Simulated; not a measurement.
HoBi

Input file:

```
crystal:
  lattice:
    - [0.0, 3.114, 3.114]
    - [3.114, 0.0, 3.114]
    - [3.114, 3.114, 0.0]
  atoms:
    - { symbol: Bi, position: [0.5, 0.5, 0.5] }
    - { symbol: Ho, position: [0.0, 0.0, 0.0], spin: 4.0 }
hamiltonian:
  xc: pbesol
  pseudopotentials: { kind: paw }
  dispersion: d3bj
magnetization:
  spin_polarized: true
kpoints:
  mp_grid: { grid: [7, 7, 7] }
scf:
  occupations: { method: fermi_dirac, width: 0.05 }
output:
  forces: true
  stress: true
  write_density: true
  write_potential: true
  elf: true
  volumetric_format: npy
relax:
  f_tol: 0.01
  max_steps: 40
  cell: { stress_tol: 0.05 }
```

Launched as:

```sh
dft run input.yaml --threads 2 --pin off --max-ram 5632MiB --backend cpu --events-out ev --progress --plain --runs-dir out
```

Below, planes, directions and counts refer to the conventional cell (a = 6.18 Å, b = 6.18 Å, c = 6.18 Å, α = 90.00°, β = 90.00°, γ = 90.00°).

The fields are those of the relaxed geometry.

Space group Fm-3m; the SCF solution may not be the lowest one; no Hubbard U on the f states and no spin–orbit coupling; spin-polarised.

The calculation used an electronic-structure code Kohn-Sham DFT of a periodic cell, PBEsol with D3(BJ), built-in PAW.

The density is the valence pseudo-density of a PAW calculation; it isn't the true density close to the nuclei.

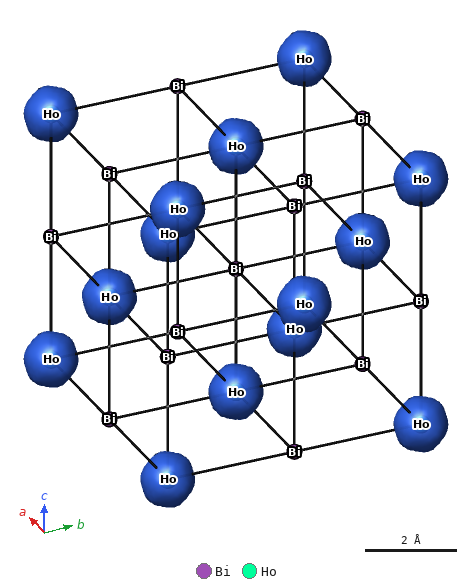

Figure 1. Isosurfaces of the magnetisation density (up minus down) at +1 (blue) and −1 e/Å³ (red), seen at an oblique angle. Sticks mark near contacts.

**Describe the spin distribution.**

The spin density sits on Ho: +3.6 μB (×4) in one cell of 8 atoms: parallel moments, as they must be, since the calculation's own cell holds one magnetic site. The cell of the calculation (2 atoms) carries 3.7 μB of net spin moment. Only one sign reaches the isovalue.

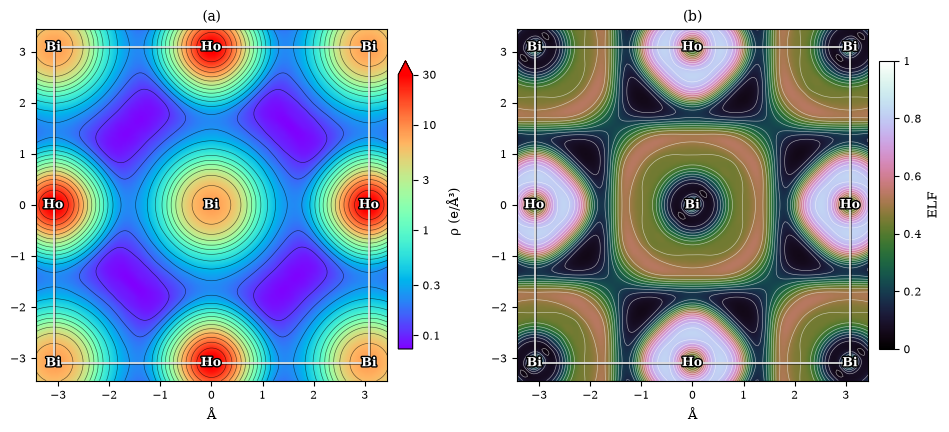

Figure 2. (a) valence electron density; (b) electron localisation function on the (001) plane of the conventional cell.

**Read the bonding off the picture.**

- The section cuts through Bi and Ho sites.
- Ho–Bi (3.09 Å): ρ is about 0.23 e/Å³ halfway; the ELF peaks at about 0.50 in the valence shell of Bi, 1.3 Å from its nucleus, and drops to about 0.20 between the two atoms; no shared electron pair shows on this line.
- Between the atoms the lowest density in this plane is 0.07 e/Å³.
- The features right at Ho lie inside the PAW spheres, where the map follows smoothed inner orbitals and isn't to be read closely.

The PBEsol+D3(BJ) cell relaxation behind this (2 atoms in its input) took 12 s of wall time on 2 threads of Arm Neoverse V1, with a peak memory of 0.38 GiB. The host was shared, and the program was a development build.
